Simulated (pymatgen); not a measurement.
# TiH: X-ray and neutron lines compared

TiH, tetragonal, space group P4₂/mmc (No. 131), a = 2.947 Å and c = 4.568 Å (computed by DFT). Both patterns were computed from this one structure by kinematic theory, for Cu Kα₁ radiation (1.5406 Å) and neutrons of 1.1545 Å (nuclear scattering alone). The axis Q = 4π sin θ/λ doesn’t depend on the wavelength, so lines of the same planes stand at the same place.

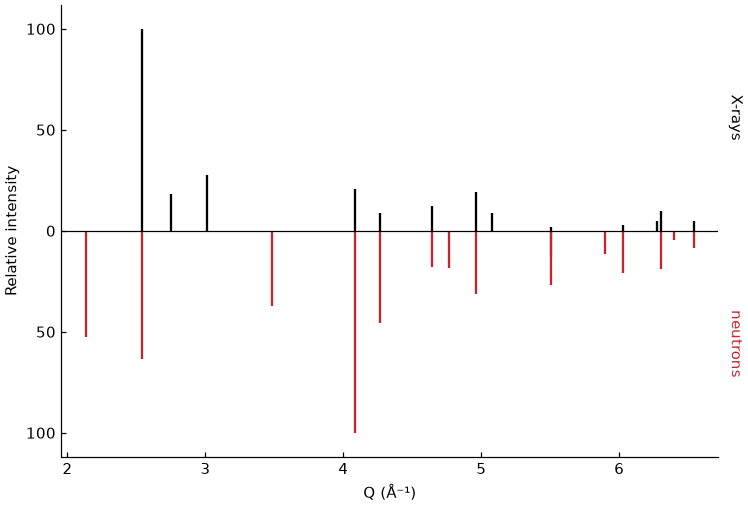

In the range that both cover, (101) (d = 2.477 Å) is the strongest line with X-rays and (112) (d = 1.540 Å) with neutrons. (112) goes from 21 % with X-rays to 100 % with neutrons. (101) goes from 100 % with X-rays to 63 % with neutrons. X-rays scatter from electrons, so Ti with 22 of them outweighs H with 1, and the atoms' scattering falls off towards high Q. Neutrons scatter from nuclei, without such a fall-off, and with scattering lengths that have nothing to do with the number of electrons: −3.4 fm for Ti and −3.7 fm for H. The X-ray pattern was computed with the atoms at rest, the neutron pattern with B factors of 0.6 to 0.9 Å². Both patterns are scaled to their strongest line in the range shown; lines under about 1 % are missing. Whether TiH takes this structure at room conditions isn't tested here.

Measured cost of the runs behind these results (pymatgen, TiH), all on 1 thread of Arm Neoverse V1, shared host:

| run | wall time |
| --- | --- |
| X-ray powder pattern | 1.6 s |
| neutron powder pattern | 1.7 s |
